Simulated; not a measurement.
# Mg: phonon dispersion

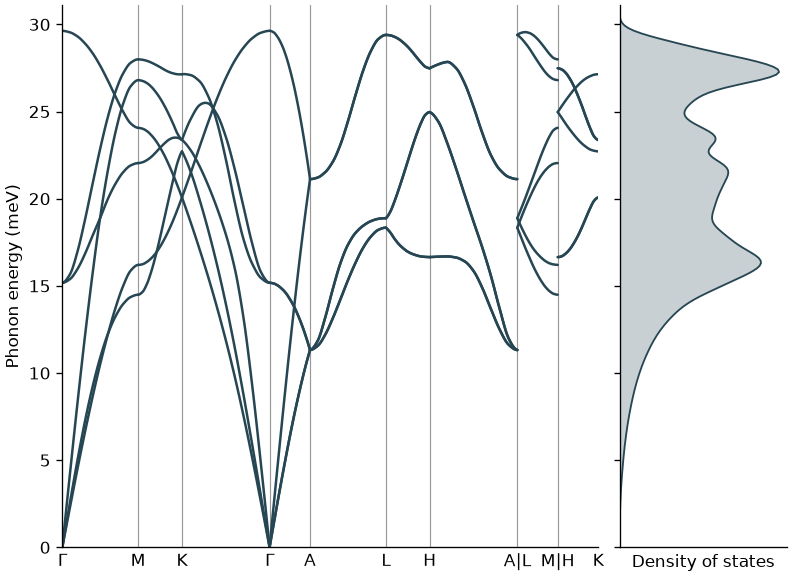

Magnesium (Mg), hexagonal, space group P6₃/mmc (No. 194), with a = 3.209 Å and c = 5.210 Å. The plot shows phonons computed with PBEsol by density-functional perturbation theory on 3 × 3 × 2 wavevectors. The density of states beside it is slightly smoothed.

Six branches are drawn, three for each of the two atoms of the primitive cell. The top of the dispersion is 29.6 meV, reached at Γ. The zero-point energy comes to 30.4 meV per atom.

| point | frequencies (meV) |
| --- | --- |
| Γ | 0.0 (3×), 15.2 (2×), 29.6 |
| M | 14.5, 16.2, 22.0, 24.1, 26.8, 28.0 |
| K | 20.1 (2×), 22.7, 23.4 (2×), 27.1 |
| A | 11.3 (4×), 21.1 (2×) |
| L | 18.3 (2×), 18.9 (2×), 29.4 (2×) |
| H | 16.7 (2×), 25.0 (2×), 27.5 (2×) |

The run (DFPT phonons, PBEsol, Mg, 2 atoms, k-mesh 18×18×10, cutoff 420 eV, q-mesh 3×3×2) took 97 s on 8 threads of Intel Xeon at 2.70GHz, shared host.
